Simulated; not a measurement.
# C₂H₆B₂: single points with varied inputs

Aim: run C₂H₆B₂ under a spread of inputs, and see what each costs and gives.

Method: the settings change from run to run; program: unnamed code, Gaussian basis.

## Step 1: The molecule

An earlier PBE0-D4 in a triple-zeta def2 set relaxation fixed the geometry.

SMILES `BB1CC1`, 10 atoms, charge 0, spin multiplicity 1.

Atoms are counted from 1 here; the program's logs count them from 0.

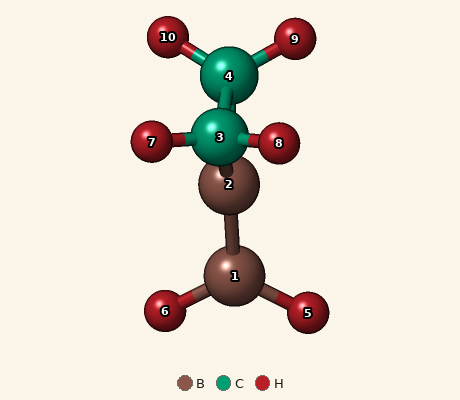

The structure; boron brown, carbon teal, hydrogen red; atoms are numbered from 1 in the order of the file.

## Step 2: B97/6-31++G**

The input, in.yaml:

```yaml
crystal:
  periodic: [false, false, false]
  atoms:
    - {symbol: B, position_ang: [-1.343119, 1.068288, -0.848707]}
    - {symbol: B, position_ang: [-0.220982, 0.177419, -0.143410]}
    - {symbol: C, position_ang: [0.533985, -1.170502, 0.041552]}
    - {symbol: C, position_ang: [0.941518, 0.001684, 0.875717]}
    - {symbol: H, position_ang: [-1.114252, 1.696521, -1.844153]}
    - {symbol: H, position_ang: [-2.456488, 1.142053, -0.409470]}
    - {symbol: H, position_ang: [-0.007897, -1.985283, 0.511855]}
    - {symbol: H, position_ang: [1.185907, -1.491743, -0.764978]}
    - {symbol: H, position_ang: [1.879160, 0.502039, 0.653968]}
    - {symbol: H, position_ang: [0.685368, 0.008426, 1.930724]}
basis:
  gaussian: {orbitals: "6-31++G**"}
hamiltonian: {xc: {name: B97}}
output: {forces: true}
```

The run is started by

```sh
$ dft run in.yaml --threads 2 --pin off --events-out ev --progress --plain --max-ram 4352MiB
```

What it wrote, shortened:

```text
Functional definition: B97
  name "B97"
  cite "Becke, J. Chem. Phys. 107, 8554 (1997) doi:10.1063/1.475007"
[...]
      + integral(e_c_pw_opposite_spin*poly(b97_u_opposite, cos0, cos1, cos2))
1011 factors; integrals over basis functions are off by at most 1.0e-3 eV
[...]
mean field -3521.50858380 eV, -129.4130534905 hartree, gradient 5.1e-6 eV, S^2 0.000000; 0 other end points of the search recorded, 0 dependent functions left out
[...]
reference -3521.50864006 eV, -129.4130555579 hartree; 14, 14 occupied and 98, 98 virtual orbitals, 1011 factors
Total energy: -3521.50864006 eV, -129.4130555579 hartree
Atom 0 at    -1.343119     1.068288    -0.848707 Å, force    -0.185574     0.147291    -0.116668 eV/Å
Atom 1 at    -0.220982     0.177419    -0.143410 Å, force    -0.286311     0.227402    -0.179429 eV/Å
Atom 2 at     0.533985    -1.170502     0.041552 Å, force     0.044413    -0.476937    -0.143112 eV/Å
Atom 3 at     0.941518     0.001684     0.875717 Å, force     0.285065     0.215470     0.349917 eV/Å
Atom 4 at    -1.114252     1.696521    -1.844153 Å, force    -0.006137     0.027892    -0.036112 eV/Å
Atom 5 at    -2.456488     1.142053    -0.409470 Å, force    -0.044024     0.012158     0.004637 eV/Å
Atom 6 at    -0.007897    -1.985283     0.511855 Å, force    -0.064314    -0.150538     0.067344 eV/Å
Atom 7 at     1.185907    -1.491743    -0.764978 Å, force     0.107399    -0.079738    -0.116089 eV/Å
Atom 8 at     1.879160     0.502039     0.653968 Å, force     0.160614     0.073887    -0.007002 eV/Å
Atom 9 at     0.685368     0.008426     1.930724 Å, force    -0.011133     0.003113     0.176516 eV/Å
Dipole moment:     0.153482    -0.121924     0.096442 e Å
```

It took 3.2 s on 2 threads of AMD EPYC 7B13, shared host.

Largest force 0.500 eV/Å, dipole 1.05 D.

## Step 3: wB97X/ANO-RCC-VTZP

Changes to in.yaml since step 2:

```diff
@@ -14,4 +14,3 @@
 basis:
-  gaussian: {orbitals: "6-31++G**"}
-hamiltonian: {xc: {name: B97}}
-output: {forces: true}
+  gaussian: {orbitals: ANO-RCC-VTZP}
+hamiltonian: {xc: {name: wB97X}}
```

Same command.

What it wrote, shortened:

```text
Functional definition: wB97X
  name "wB97X"
  cite "Chai & Head-Gordon, J. Chem. Phys. 128, 084106 (2008) doi:10.1063/1.2834918"
  cite "Becke, J. Chem. Phys. 107, 8554 (1997) doi:10.1063/1.475007"
[...]
  # The coefficients of nought are those of the uniform gas.
[...]
      + exact_x_lr(omega)
[...]
      + integral(e_c_pw_opposite_spin*poly(b97_u_opposite, 1, cos1, cos2, cos3, cos4))
1312 factors; their error is unknown
376 factors; integrals over basis functions are off by at most 1.2e-5 eV
[...]
mean field -3523.92003100 eV, -129.5016725405 hartree, gradient 7.4e-5 eV, S^2 0.000000; 0 other end points of the search recorded, 0 dependent functions left out
reference -3523.91998596 eV, -129.5016708853 hartree; 14, 14 occupied and 190, 190 virtual orbitals, 1312 factors
Total energy: -3523.91998596 eV, -129.5016708853 hartree
Relativity: scalar
```

Run time: 11 s. Hardware: 2 threads of AMD EPYC 7B13, shared host; peak memory 0.52 GiB.

## Step 4: B97M-V/def2-SVPD

Options: atoms shaken by 0.15 Å, the search for lower states set to off.

The input, in.yaml:

```yaml
crystal:
  periodic: [false, false, false]
  atoms:
    - {symbol: B, position_ang: [-1.537886, 0.848247, -0.707599]}
    - {symbol: B, position_ang: [-0.107443, -0.030469, -0.132892]}
    - {symbol: C, position_ang: [0.387986, -1.104928, 0.071819]}
    - {symbol: C, position_ang: [0.826777, -0.262134, 0.775570]}
    - {symbol: H, position_ang: [-0.932192, 1.523752, -1.650637]}
    - {symbol: H, position_ang: [-2.509697, 1.236156, -0.422156]}
    - {symbol: H, position_ang: [0.032372, -1.911735, 0.638356]}
    - {symbol: H, position_ang: [1.134984, -1.565447, -0.953764]}
    - {symbol: H, position_ang: [2.024846, 0.735021, 0.417809]}
    - {symbol: H, position_ang: [0.852698, 0.203287, 1.967450]}
basis:
  gaussian: {orbitals: def2-SVPD}
hamiltonian: {xc: {name: B97M-V}}
scf: {lower_state_search: off}
output: {forces: true}
```

Launched as before.

What it wrote, shortened:

```text
Functional definition: B97M-V
  name "B97M-V"
  cite "Mardirossian & Head-Gordon, J. Chem. Phys. 142, 074111 (2015) doi:10.1063/1.4907719"
  cite "Becke, J. Chem. Phys. 107, 8554 (1997) doi:10.1063/1.475007"
  cite "Vydrov & Van Voorhis, J. Chem. Phys. 133, 244103 (2010) doi:10.1063/1.3521275"
  # Of w^i u^j: cxij and so on, Table III.
[...]
  gx(w, u) = cx00 + cx01*u + cx02*u^2 + (cx10 + cx11*u)*w
  gss(w, u) = css00 + css02*u^2 + css10*w + (css32*w^3 + css42*w^4)*u^2
  gos(w, u) = cos00 + cos01*u + cos03*u^3 + cos10*w + cos32*w^3*u^2
[...]
      + integral(e_c_pw_mod_opposite_spin*gos(b97_w_opposite, b97_u_opposite)) + vv10(b, c)
[...]
1040 factors; their error is unknown
[...]
mean field -3510.30570651 eV, -129.0013553434 hartree, gradient 6.1e-6 eV, S^2 0.000000; 0 other end points of the search recorded, 0 dependent functions left out
[...]
Atom 1 at    -0.107443    -0.030469    -0.132892 Å, force   -17.690607    19.881150    -8.219906 eV/Å
Atom 2 at     0.387986    -1.104928     0.071819 Å, force     5.348866   -31.950669    -9.925327 eV/Å
Atom 3 at     0.826777    -0.262134     0.775570 Å, force    15.297288    19.050274    18.402041 eV/Å
Atom 4 at    -0.932192     1.523752    -1.650637 Å, force    -1.137652    -0.625202     0.523056 eV/Å
Atom 5 at    -2.509697     1.236156    -0.422156 Å, force    -3.391627     0.701613     0.990557 eV/Å
Atom 6 at     0.032372    -1.911735     0.638356 Å, force    -1.195173    -2.188900    -0.159127 eV/Å
Atom 7 at     1.134984    -1.565447    -0.953764 Å, force    -1.924417     0.513846     2.558630 eV/Å
Atom 8 at     2.024846     0.735021     0.417809 Å, force    -2.495234    -2.422541     0.464130 eV/Å
Atom 9 at     0.852698     0.203287     1.967450 Å, force    -0.239590    -2.421959    -3.357794 eV/Å
Dipole moment:     0.084758    -0.265394     0.128226 e Å
Checks for a lower state left out: stability, starts, cluster_reference, orbital_swaps, neighbouring_geometries, increment
```

It took 3.5 s on 2 threads of AMD EPYC 7B13, shared host.

Largest force 33.882 eV/Å, dipole 1.47 D.

## Step 5: SPW92/cc-pVDZ

This run has charge +1, multiplicity 2, high accuracy.

The input, in.yaml:

```yaml
crystal:
  periodic: [false, false, false]
  atoms:
    - {symbol: B, position_ang: [-1.343119, 1.068288, -0.848707]}
    - {symbol: B, position_ang: [-0.220982, 0.177419, -0.143410]}
    - {symbol: C, position_ang: [0.533985, -1.170502, 0.041552]}
    - {symbol: C, position_ang: [0.941518, 0.001684, 0.875717]}
    - {symbol: H, position_ang: [-1.114252, 1.696521, -1.844153]}
    - {symbol: H, position_ang: [-2.456488, 1.142053, -0.409470]}
    - {symbol: H, position_ang: [-0.007897, -1.985283, 0.511855]}
    - {symbol: H, position_ang: [1.185907, -1.491743, -0.764978]}
    - {symbol: H, position_ang: [1.879160, 0.502039, 0.653968]}
    - {symbol: H, position_ang: [0.685368, 0.008426, 1.930724]}
basis:
  gaussian: {orbitals: cc-pVDZ}
total_charge: 1
magnetization: {spin_polarized: true, initial_magnetization: 1}
hamiltonian: {xc: {name: SPW92}}
accuracy: high
```

Same command.

What it wrote:

```text
Functional definition: SPW92
  name "SPW92"
  cite "Dirac, Proc. Camb. Phil. Soc. 26, 376 (1930) doi:10.1017/S0305004100016108"
  cite "Slater, Phys. Rev. 81, 385 (1951) doi:10.1103/PhysRev.81.385"
  cite "Perdew & Wang, Phys. Rev. B 45, 13244 (1992) doi:10.1103/PhysRevB.45.13244"
  exchange = slater_x
  correlation = pw_c
2029 factors; integrals over basis functions are off by at most 3.2e-9 eV
mean field evaluation 1: about -3453.0986 eV, gradient 6.1e1 eV
mean field evaluation 2: about -3335.3121 eV, gradient 1.3e2 eV
mean field evaluation 4: about -3471.4947 eV, gradient 2.3e1 eV
mean field evaluation 8: about -3475.9271 eV, gradient 3.9e-1 eV
mean field evaluation 16: about -3475.9270 eV, gradient 1.3e-4 eV
mean field evaluation 32: about -3475.8078 eV, gradient 8.9e-1 eV
mean field -3475.92703555 eV, -127.7379624884 hartree, gradient 2.8e-8 eV, S^2 0.751370; 6 other end points of the search recorded, 0 dependent functions left out
reference -3475.92703911 eV, -127.7379626191 hartree; 14, 13 occupied and 72, 73 virtual orbitals, 2029 factors
Total energy: -3475.92703911 eV, -127.7379626191 hartree
```

It took 2.6 s on 2 threads of AMD EPYC 7B13, shared host.

⟨S²⟩ 0.751.

## Step 6: HF/def2-TZVP

Options: high accuracy.

Changes to in.yaml since step 5:

```diff
@@ -14,6 +14,5 @@
 basis:
-  gaussian: {orbitals: cc-pVDZ}
-total_charge: 1
-magnetization: {spin_polarized: true, initial_magnetization: 1}
-hamiltonian: {xc: {name: SPW92}}
+  gaussian: {orbitals: def2-TZVP}
+hamiltonian: {xc: {name: HF}}
 accuracy: high
+output: {forces: true}
```

Launched as before.

What it wrote, shortened:

```text
Functional definition: HF
  name "HF"
  cite "Fock, Z. Phys. 61, 126 (1930) doi:10.1007/BF01340294"
  parent pbe
[...]
2924 factors; integrals over basis functions are off by at most 3.7e-9 eV
[...]
mean field -3498.28645731 eV, -128.5596560823 hartree, gradient 1.4e-8 eV, S^2 0.000000; 0 other end points of the search recorded, 0 dependent functions left out
[...]
reference -3498.28645731 eV, -128.5596560823 hartree; 14, 14 occupied and 146, 146 virtual orbitals, 2924 factors
Total energy: -3498.28645731 eV, -128.5596560823 hartree
Atom 0 at    -1.343119     1.068288    -0.848707 Å, force    -0.817155     0.648846    -0.513693 eV/Å
Atom 1 at    -0.220982     0.177419    -0.143410 Å, force     0.762064    -0.605862     0.479098 eV/Å
Atom 2 at     0.533985    -1.170502     0.041552 Å, force    -0.207625    -0.447208    -0.367345 eV/Å
Atom 3 at     0.941518     0.001684     0.875717 Å, force     0.126377     0.512401     0.316278 eV/Å
Atom 4 at    -1.114252     1.696521    -1.844153 Å, force    -0.022823    -0.079031     0.122483 eV/Å
Atom 5 at    -2.456488     1.142053    -0.409470 Å, force     0.138488    -0.012519    -0.049642 eV/Å
Atom 6 at    -0.007897    -1.985283     0.511855 Å, force     0.238264     0.216378    -0.088859 eV/Å
Atom 7 at     1.185907    -1.491743    -0.764978 Å, force    -0.126807     0.065224     0.301894 eV/Å
Atom 8 at     1.879160     0.502039     0.653968 Å, force    -0.227910    -0.224739     0.095209 eV/Å
Atom 9 at     0.685368     0.008426     1.930724 Å, force     0.137127    -0.073490    -0.295422 eV/Å
Dipole moment:     0.080467    -0.063893     0.050598 e Å
```

Wall time 8 s (2 threads of AMD EPYC 7B13, shared host); peak memory 0.63 GiB.

Largest force 1.163 eV/Å, dipole 0.55 D.

## Step 7: MP2/aug-cc-pVTZ

Options: the search for lower states set to light.

Changes to in.yaml since step 6:

```diff
@@ -14,5 +14,6 @@
 basis:
-  gaussian: {orbitals: def2-TZVP}
+  gaussian: {orbitals: aug-cc-pVTZ}
 hamiltonian: {xc: {name: HF}}
-accuracy: high
+correlation: {method: mp2}
+scf: {lower_state_search: light}
 output: {forces: true}
```

Launched as before.

What it wrote, shortened:

```text
Functional definition: HF
  name "HF"
  cite "Fock, Z. Phys. 61, 126 (1930) doi:10.1007/BF01340294"
  parent pbe
[...]
1817 factors; integrals over basis functions are off by at most 1.1e-3 eV
[...]
mean field -3498.26524465 eV, -128.5588765316 hartree, gradient 2.3e-6 eV, S^2 0.000000; 0 other end points of the search recorded, 0 dependent functions left out
4 core orbitals not correlated: weight in the atoms' cores, before any rotation towards them, 1.000 or more for the frozen orbitals, at most 0.000 for the correlated occupied ones
reference -3498.26524465 eV, -128.5588765316 hartree; 10, 10 occupied and 308, 308 virtual orbitals, 1817 factors
second order -14.65914684 eV of doubles, -0.00000000 eV of singles
[...]
Total energy: -3512.92439150 eV, -129.0975902418 hartree
Atom 0 at    -1.343119     1.068288    -0.848707 Å, force    -0.393712     0.312477    -0.247577 eV/Å
Atom 1 at    -0.220982     0.177419    -0.143410 Å, force     0.100140    -0.079681     0.063301 eV/Å
Atom 2 at     0.533985    -1.170502     0.041552 Å, force    -0.015850    -0.475591    -0.198964 eV/Å
Atom 3 at     0.941518     0.001684     0.875717 Å, force     0.250238     0.289722     0.346031 eV/Å
Atom 4 at    -1.114252     1.696521    -1.844153 Å, force    -0.003276    -0.084188     0.120174 eV/Å
Atom 5 at    -2.456488     1.142053    -0.409470 Å, force     0.140832    -0.024745    -0.033604 eV/Å
Atom 6 at    -0.007897    -1.985283     0.511855 Å, force     0.047730     0.094418    -0.019638 eV/Å
Atom 7 at     1.185907    -1.491743    -0.764978 Å, force    -0.045234     0.055790     0.080012 eV/Å
Atom 8 at     1.879160     0.502039     0.653968 Å, force    -0.086899    -0.063433    -0.005086 eV/Å
Atom 9 at     0.685368     0.008426     1.930724 Å, force     0.006033    -0.024768    -0.104650 eV/Å
Dipole moment:     0.126971    -0.100853     0.079793 e Å
```

Run time: 23 s. Hardware: 2 threads of AMD EPYC 7B13, shared host; peak memory 1.2 GiB.

Largest force 0.560 eV/Å, dipole 0.87 D.

## Step 8: B97/aug-cc-pVDZ

Set apart from the defaults: atoms shaken by 0.08 Å.

The input, in.yaml:

```yaml
crystal:
  periodic: [false, false, false]
  atoms:
    - {symbol: B, position_ang: [-1.356554, 1.030573, -0.873012]}
    - {symbol: B, position_ang: [-0.247707, 0.140385, -0.163459]}
    - {symbol: C, position_ang: [0.335651, -1.270458, 0.142956]}
    - {symbol: C, position_ang: [0.907242, 0.026364, 0.850632]}
    - {symbol: H, position_ang: [-1.112070, 1.536262, -1.804352]}
    - {symbol: H, position_ang: [-2.495059, 1.038339, -0.422509]}
    - {symbol: H, position_ang: [-0.180071, -1.787042, 0.489036]}
    - {symbol: H, position_ang: [1.227690, -1.539106, -0.877761]}
    - {symbol: H, position_ang: [1.792530, 0.486812, 0.622100]}
    - {symbol: H, position_ang: [0.726535, -0.045044, 1.971769]}
basis:
  gaussian: {orbitals: aug-cc-pVDZ}
hamiltonian: {xc: {name: B97}}
```

Launched as before.

What it wrote, shortened:

```text
Functional definition: B97
  name "B97"
  cite "Becke, J. Chem. Phys. 107, 8554 (1997) doi:10.1063/1.475007"
[...]
      + integral(e_c_pw_opposite_spin*poly(b97_u_opposite, cos0, cos1, cos2))
1242 factors; their error is unknown
[...]
mean field -3517.38720161 eV, -129.2615954884 hartree, gradient 2.1e-5 eV, S^2 0.000000; 0 other end points of the search recorded, 0 dependent functions left out
reference -3517.38726867 eV, -129.2615979528 hartree; 14, 14 occupied and 132, 132 virtual orbitals, 1242 factors
Total energy: -3517.38726867 eV, -129.2615979528 hartree
```

Wall time 3.9 s (2 threads of AMD EPYC 7B13, shared host).

## Step 9: HSE06/def2-SVP

This run has D3(BJ) dispersion.

The input, in.yaml:

```yaml
crystal:
  periodic: [false, false, false]
  atoms:
    - {symbol: B, position_ang: [-1.343119, 1.068288, -0.848707]}
    - {symbol: B, position_ang: [-0.220982, 0.177419, -0.143410]}
    - {symbol: C, position_ang: [0.533985, -1.170502, 0.041552]}
    - {symbol: C, position_ang: [0.941518, 0.001684, 0.875717]}
    - {symbol: H, position_ang: [-1.114252, 1.696521, -1.844153]}
    - {symbol: H, position_ang: [-2.456488, 1.142053, -0.409470]}
    - {symbol: H, position_ang: [-0.007897, -1.985283, 0.511855]}
    - {symbol: H, position_ang: [1.185907, -1.491743, -0.764978]}
    - {symbol: H, position_ang: [1.879160, 0.502039, 0.653968]}
    - {symbol: H, position_ang: [0.685368, 0.008426, 1.930724]}
basis:
  gaussian: {orbitals: def2-SVP}
hamiltonian: {xc: {name: HSE06}, dispersion: d3bj}
output: {forces: true}
```

Launched as before.

What it wrote, shortened:

```text
Functional definition: HSE06
  name "HSE06"
  cite "Heyd, Scuseria & Ernzerhof, J. Chem. Phys. 118, 8207 (2003) doi:10.1063/1.1564060"
  cite "Krukau, Vydrov, Izmaylov & Scuseria, J. Chem. Phys. 125, 224106 (2006) doi:10.1063/1.2404663"
  cite "Heyd & Scuseria, J. Chem. Phys. 120, 7274 (2004) doi:10.1063/1.1668634"
  cite "Ernzerhof & Perdew, J. Chem. Phys. 109, 3313 (1998) doi:10.1063/1.476928"
  cite "Perdew, Burke & Ernzerhof, Phys. Rev. Lett. 77, 3865 (1996) doi:10.1103/PhysRevLett.77.3865"
  parent pbe
[...]
  # The whole range is PBE's own exchange, as in plane waves. The composition of these papers is wPBEh.
[...]
890 factors; integrals over basis functions are off by at most 1.2e-3 eV
84 factors; integrals over basis functions are off by at most 3.8e-7 eV
[...]
Atom 0 at    -1.343119     1.068288    -0.848707 Å, force    -0.040020     0.031772    -0.025127 eV/Å
Atom 1 at    -0.220982     0.177419    -0.143410 Å, force     0.058110    -0.046296     0.036822 eV/Å
Atom 2 at     0.533985    -1.170502     0.041552 Å, force     0.062473     0.199990     0.135426 eV/Å
Atom 3 at     0.941518     0.001684     0.875717 Å, force    -0.073420    -0.190886    -0.142376 eV/Å
Atom 4 at    -1.114252     1.696521    -1.844153 Å, force     0.060541     0.158752    -0.252740 eV/Å
Atom 5 at    -2.456488     1.142053    -0.409470 Å, force    -0.281966     0.017207     0.113576 eV/Å
Atom 6 at    -0.007897    -1.985283     0.511855 Å, force    -0.190842    -0.265992     0.140272 eV/Å
Atom 7 at     1.185907    -1.491743    -0.764978 Å, force     0.198816    -0.105078    -0.276265 eV/Å
Atom 8 at     1.879160     0.502039     0.653968 Å, force     0.297987     0.180706    -0.073092 eV/Å
Atom 9 at     0.685368     0.008426     1.930724 Å, force    -0.091678     0.019825     0.343504 eV/Å
Dipole moment:     0.162708    -0.129268     0.102221 e Å
```

Run time: 1.3 s. Hardware: 2 threads of AMD EPYC 7B13, shared host.

Largest force 0.356 eV/Å, dipole 1.11 D.

## Step 10: The runs in one table

| level | charge | multiplicity | geometry | functions | energy (eV) | time |
| --- | --- | --- | --- | --- | --- | --- |
| B97/6-31++G** | 0 | 1 | relaxed | 112 | -3521.509 | 3.2 s |
| wB97X/ANO-RCC-VTZP | 0 | 1 | relaxed | 204 | -3523.920 | 11 s |
| B97M-V/def2-SVPD | 0 | 1 | shaken | 128 | -3510.306 | 3.5 s |
| SPW92/cc-pVDZ | 1 | 2 | relaxed | 86 | -3475.927 | 2.6 s |
| HF/def2-TZVP | 0 | 1 | relaxed | 160 | -3498.286 | 8 s |
| MP2/aug-cc-pVTZ | 0 | 1 | relaxed | 322 | -3512.924 | 23 s |
| B97/aug-cc-pVDZ | 0 | 1 | shaken | 146 | -3517.387 | 3.9 s |
| HSE06/def2-SVP | 0 | 1 | relaxed | 86 | -3514.809 | 1.3 s |

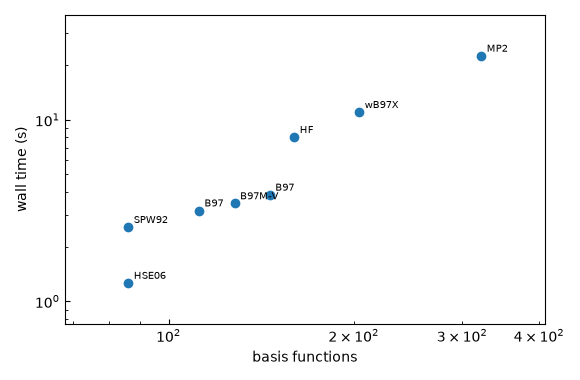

Wall time against the number of basis functions (shared host).

## Step 11: Results

| quantity | value |
| --- | --- |
| runs | 8 |
| quickest | HSE06/def2-SVP, 1.3 s |
| slowest | MP2/aug-cc-pVTZ, 23 s |
| spread of total energies, same state and geometry | 25.6 eV |
| dipole, same state and geometry | 0.55 to 1.11 D |

In words: Run time spans a factor of 18, from HSE06/def2-SVP to MP2/aug-cc-pVTZ. The jobs differ in tasks and options as well as level. The totals spread over 26 eV; they can't be compared across methods or bases. At the PBE0-D4/def2-TZVP geometry and in the same state, runs without warnings or point charges leave forces up to 1.16 eV/Å (HF/def2-TZVP), against 33.9 eV/Å where the atoms were moved. At that geometry and state the dipole changes by 102 % between the lowest and highest value.
